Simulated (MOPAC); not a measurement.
# CH2ClI (SMILES ClCI) at PM6

Aim: the adiabatic ionisation energy of CH2ClI at PM6, from 2 runs. 

Program for the calculation: MOPAC 23.2.5.

12 further runs of the same task are left out: 1 that didn't finish, 11 set aside as unsound or not needed.

**What is known from experiment.**

Chloroiodomethane has been studied in the gas phase by photoionisation. Mass-analysed threshold ionisation in earlier work gave an adiabatic ionisation energy of 9.7506 ± 0.0006 eV [1]. The onset of the parent-ion yield, measured with synchrotron radiation on an effusive beam at 298 K, is 9.71 ± 0.01 eV [1]. The source regards the two as consistent [1], though they differ by 0.04 eV, more than the stated uncertainties. The electron is removed from the iodine nonbonding orbitals, leaving the cation in its ground state [1].

Photoionisation efficiency curves from the same beam experiment gave appearance energies for the fragment ions. Loss of iodine, forming CH₂Cl⁺, begins at 10.79 ± 0.01 eV, and loss of chlorine, forming CH₂I⁺, at 11.66 ± 0.03 eV [1]. The source attributes the former to direct breaking of the C–I bond [1]. Spin–orbit coupling in the free iodine atom lowers this threshold by roughly 0.3 eV relative to a calculation that omits it.

I⁺ appears at 13.15 ± 0.19 eV and ICl⁺ at 15.01 ± 0.02 eV [1]. Both lie above the adiabatic thresholds calculated for barrierless dissociation, ICl⁺ by much the more [1], and they are upper limits to the reaction energies.

For the electronic ground state, earlier experimental work gave a C–Cl length of 1.774 Å, a C–I length of 2.137 Å and a Cl–C–I angle of 112.5° [1].

Sources

[1] "VUV Photofragmentation of Chloroiodomethane: The Iso-CH2I–Cl and Iso-CH2Cl–I Radical Cation Formation" (2020, doi:10.1021/acs.jpca.0c05754)

This is context; the session makes no direct comparison.

## (1) Starting point

CH2ClI: 5 atoms, total charge 0, spin state singlet. SMILES: `ClCI`. All atoms were displaced at random from a relaxed shape. The run starts from this shape.

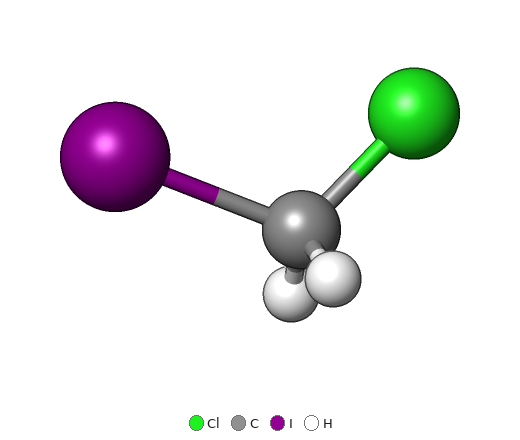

Viewed from a chosen angle; chlorine green, carbon grey, iodine purple, hydrogen white.

## (2) A structure relaxation at PM6

Input file job.mop:

```
PM6 GNORM=0.02 BONDS DISP CYCLES=300 MULLIK THREADS=1 AUX(PRECISION=6)
CH2ClI

Cl    -1.479254     0.181137     0.865922
C     -0.070303     0.095962    -0.155792
I      1.552976    -1.005967     0.688776
H      0.262933     1.109533    -0.337030
H     -0.309194    -0.410469    -1.076156
```

On the command line:

```bash
$ mopac job.mop
```

job.out:

```text
MOPAC v23.2.5
PM6 CALCULATION RESULTS
[...]
 *  GNORM      - EXIT WHEN GRADIENT NORM DROPS BELOW 0.020
[...]
           Empirical Formula: C H2 Cl I  =     5 atoms
      MOLECULAR POINT GROUP   :   Cs
[...]
 CYCLE:     1 TIME:   0.000 TIME LEFT:  2.00D  GRAD.:    29.550 HEAT:  10.81864
[...]
 CYCLE:    18 TIME:   0.000 TIME LEFT:  2.00D  GRAD.:     0.019 HEAT:  10.10944
[...]
     SCF FIELD WAS ACHIEVED
[...]
                              SUM =         10.10944 KCAL/MOL = FINAL HEAT OF FORMATION
          TOTAL ENERGY            =       -652.58807 EV
          ELECTRONIC ENERGY       =      -1429.34711 EV
          CORE-CORE REPULSION     =        776.75904 EV
          COSMO AREA              =        111.50 SQUARE ANGSTROMS
          COSMO VOLUME            =         99.16 CUBIC ANGSTROMS
          GRADIENT NORM           =          0.01877          =       0.00840 PER ATOM
          IONIZATION POTENTIAL    =         10.186666 EV
          HOMO LUMO ENERGIES (EV) =        -10.187 -1.518
          NO. OF FILLED LEVELS    =         10
          MOLECULAR WEIGHT        =        176.3843         POINT GROUP:  Cs
[...]
                             CARTESIAN COORDINATES
   1   Cl       -1.514846392     0.193975950     0.864723176
   2    C       -0.081866619     0.094511142    -0.145249415
   3    I        1.574175712    -1.012577045     0.688125463
   4    H        0.301302220     1.109699450    -0.341318394
   5    H       -0.334432132    -0.407601996    -1.093851747
           Empirical Formula: C H2 Cl I  =     5 atoms
      MOLECULAR POINT GROUP   :   Cs
[...]
              NET ATOMIC CHARGES AND DIPOLE CONTRIBUTIONS
  ATOM NO.   TYPE          CHARGE      No. of ELECS.   s-Pop       p-Pop       d-Pop
    1         Cl          -0.069197        7.0692     1.99001     5.07273     0.00646
    2          C          -0.270259        4.2703     1.11638     3.15388
    3          I          -0.054139        7.0541     1.98257     5.06695     0.00462
    4          H           0.196803        0.8032     0.80320
    5          H           0.196792        0.8032     0.80321
 DIPOLE           X         Y         Z       TOTAL
 POINT-CHG.     0.169     0.740    -1.634     1.802
 HYBRID         0.257    -0.270     0.328     0.497
 SUM            0.426     0.469    -1.306     1.452
[...]
 * JOB ENDED NORMALLY *
[...]
```

Run time: 0.08 s. Hardware: 1 thread of Arm Neoverse N1, shared host.

The path in brief:

| step | energy from the first frame kept (eV) | largest force (eV/Å) |
| --- | --- | --- |
| 0 | 0.0000 | 0.7110 |
| 1 | -0.0148 | 0.6948 |
| 2 | -0.0206 | 0.4454 |
| 3 | -0.0272 | 0.0992 |
| 4 | -0.0280 | 0.0875 |
| 5 | -0.0294 | 0.1147 |
| 6 | -0.0303 | 0.0852 |
| 7 | -0.0307 | 0.0298 |
| 8 | -0.0307 | 0.0141 |
| 9 | -0.0307 | 0.0107 |
| 10 | -0.0307 | 0.0066 |
| 11 | -0.0307 | 0.0040 |
| 12 | -0.0308 | 0.0041 |
| 13 | -0.0308 | 0.0023 |
| 14 | -0.0308 | 0.0011 |
| 15 | -0.0308 | 0.0008 |
| 16 | -0.0308 | 0.0006 |
| 17 | -0.0308 | 0.0006 |

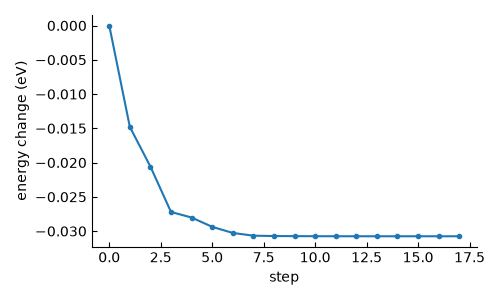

Energy along the run.

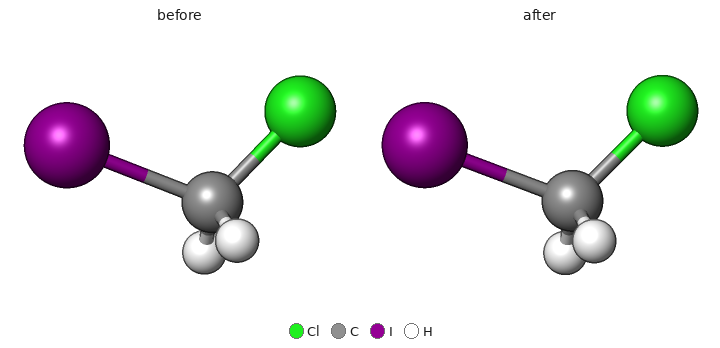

Before and after, at one scale.

After the run. Bond lengths: Cl1–C2 1.756 Å, C2–I3 2.159 Å, C2–H4 1.103 Å, C2–H5 1.103 Å. Angles: Cl1–C2–I3 115.7°, Cl1–C2–H4 109.5°, Cl1–C2–H5 109.5°, I3–C2–H4 105.9°, I3–C2–H5 105.9°, H4–C2–H5 110.2°.

## (3) The doublet cation: a geometry optimisation at PM6

Input file mol.mop:

```
CHARGE=1 DISP GNORM=0.05 DOUBLET UHF CYCLES=300 PM6 AUX(PRECISION=6) T=10M THREADS=1
CH2ClI charge 1

Cl    -1.514846 +1     0.193976 +1     0.864723 +1
C     -0.081867 +1     0.094511 +1    -0.145249 +1
I      1.574176 +1    -1.012577 +1     0.688125 +1
H      0.301302 +1     1.109699 +1    -0.341318 +1
H     -0.334432 +1    -0.407602 +1    -1.093852 +1
```

On the command line:

```bash
$ mopac mol.mop
```

mol.out:

```text
MOPAC v23.2.5
PM6 CALCULATION RESULTS
[...]
 *  GNORM      - EXIT WHEN GRADIENT NORM DROPS BELOW 0.050
[...]
           Empirical Formula: C H2 Cl I  =     5 atoms
      MOLECULAR POINT GROUP   :   Cs
[...]
 CYCLE:     1 TIME:   0.008 TIME LEFT: 10.00M  GRAD.:    56.349 HEAT:  233.1617
[...]
 CYCLE:    18 TIME:   0.000 TIME LEFT: 10.00M  GRAD.:     0.046 HEAT:  230.0666
[...]
     SCF FIELD WAS ACHIEVED
[...]
                              SUM =        230.06657 KCAL/MOL = FINAL HEAT OF FORMATION
          TOTAL ENERGY            =       -643.04983 EV
          ELECTRONIC ENERGY       =      -1414.85545 EV
          CORE-CORE REPULSION     =        771.80563 EV
          COSMO AREA              =        112.12 SQUARE ANGSTROMS
          COSMO VOLUME            =         99.92 CUBIC ANGSTROMS
          GRADIENT NORM           =          0.04556          =       0.02037 PER ATOM
          IONIZATION POTENTIAL    =         15.521556 EV
          ALPHA SOMO LUMO (EV)    =        -15.871 -7.248
          BETA  SOMO LUMO (EV)    =        -15.522 -8.725
          NO. OF ALPHA ELECTRONS  =         10
          NO. OF BETA  ELECTRONS  =          9
          MOLECULAR WEIGHT        =        176.3843         POINT GROUP:  Cs
[...]
                             CARTESIAN COORDINATES
   1   Cl       -1.544382568     0.216230928     0.845033297
   2    C       -0.194506884     0.137956643    -0.137373543
   3    I        1.619573859    -1.032985681     0.690739801
   4    H        0.335068439     1.100527998    -0.303253478
   5    H       -0.313586546    -0.451394855    -1.071666896
           Empirical Formula: C H2 Cl I  =     5 atoms
      MOLECULAR POINT GROUP   :   Cs
[...]
              NET ATOMIC CHARGES AND DIPOLE CONTRIBUTIONS
  ATOM NO.   TYPE          CHARGE      No. of ELECS.   s-Pop       p-Pop       d-Pop
    1         Cl           0.211733        6.7883     1.98940     4.79122     0.00765
    2          C          -0.194484        4.1945     1.17228     3.02220
    3          I           0.527648        6.4724     1.98626     4.48143     0.00467
    4          H           0.227652        0.7723     0.77235
    5          H           0.227451        0.7725     0.77255
 DIPOLE           X         Y         Z       TOTAL
 POINT-CHG.    -1.303     1.481    -1.884     2.728
 HYBRID         0.358    -0.338     0.377     0.620
 SUM           -0.945     1.144    -1.508     2.115
[...]
                    (S**2)  =    0.904978
[...]
 * JOB ENDED NORMALLY *
[...]
```

It took 0.1 s on 1 thread of Arm Neoverse N1, shared host.

Step by step:

```
step  energy from the first frame kept (eV)  largest force (eV/Å)
   0                                 0.0000                2.0537
   1                                -0.0688                1.1241
   2                                -0.1039                0.8704
   3                                -0.1216                0.4548
   4                                -0.1269                0.1695
   5                                -0.1287                0.1423
   6                                -0.1316                0.1169
   7                                -0.1334                0.0843
   8                                -0.1340                0.0391
   9                                -0.1342                0.0203
  10                                -0.1342                0.0119
  11                                -0.1342                0.0086
  12                                -0.1342                0.0064
  13                                -0.1342                0.0036
  14                                -0.1342                0.0026
  15                                -0.1342                0.0017
  16                                -0.1342                0.0086
  17                                -0.1342                0.0014
```

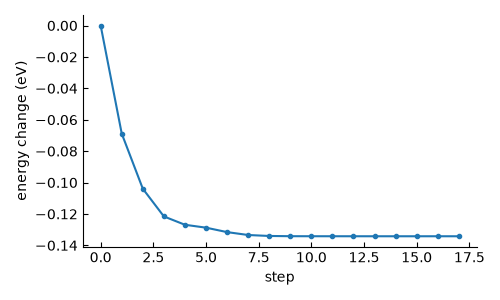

Energy along the run.

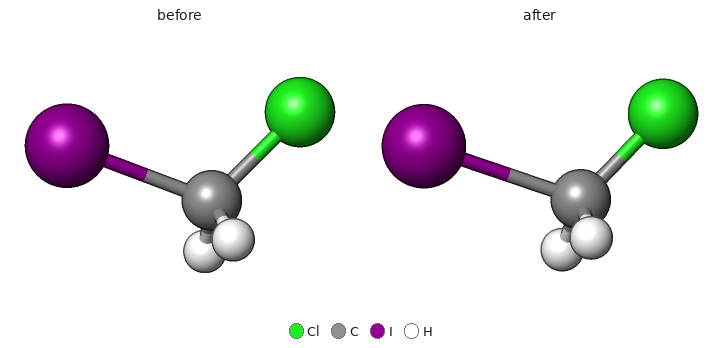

Before and after, at one scale.

After the run. Bond lengths: Cl1–C2 1.671 Å, C2–I3 2.313 Å, C2–H4 1.111 Å, C2–H5 1.111 Å. Angles: Cl1–C2–I3 116.5°, Cl1–C2–H4 115.6°, Cl1–C2–H5 115.6°, I3–C2–H4 96.8°, I3–C2–H5 96.7°, H4–C2–H5 112.6°.

## (4) Results

Level: PM6.

```
                                                               quantity           value
                                    run 1, PM6: total energy at the end    -23.98217 Eh
                                              run 1, PM6: dipole moment          1.45 D
                                                run 1, PM6: HOMO energy       -10.19 eV
                                                run 1, PM6: LUMO energy        -1.52 eV
                                              run 1, PM6: HOMO–LUMO gap         8.67 eV
                                          run 1, PM6: heat of formation   10.1 kcal/mol
                                doublet cation: total energy at the end    -23.63165 Eh
                             doublet cation: HOMO energy (over α and β)       -15.52 eV
                             doublet cation: LUMO energy (over α and β)        -8.72 eV
                                      doublet cation: heat of formation  230.1 kcal/mol
                                                   doublet cation: ⟨S²⟩           0.905
adiabatic ionisation energy (to the doublet cation, no zero-point term)        9.538 eV
```

**Reading.** The adiabatic ionisation energy (to the doublet cation, no zero-point term) is 9.54 eV (220 kcal/mol). The optimisation (run 1, PM6) took 17 steps and changed the energy by -0.031 eV. ⟨S²⟩ (doublet cation) is 0.90 where a pure doublet has 0.75: the reference is spin-contaminated. The optimisation (doublet cation) took 17 steps and changed the energy by -0.134 eV.
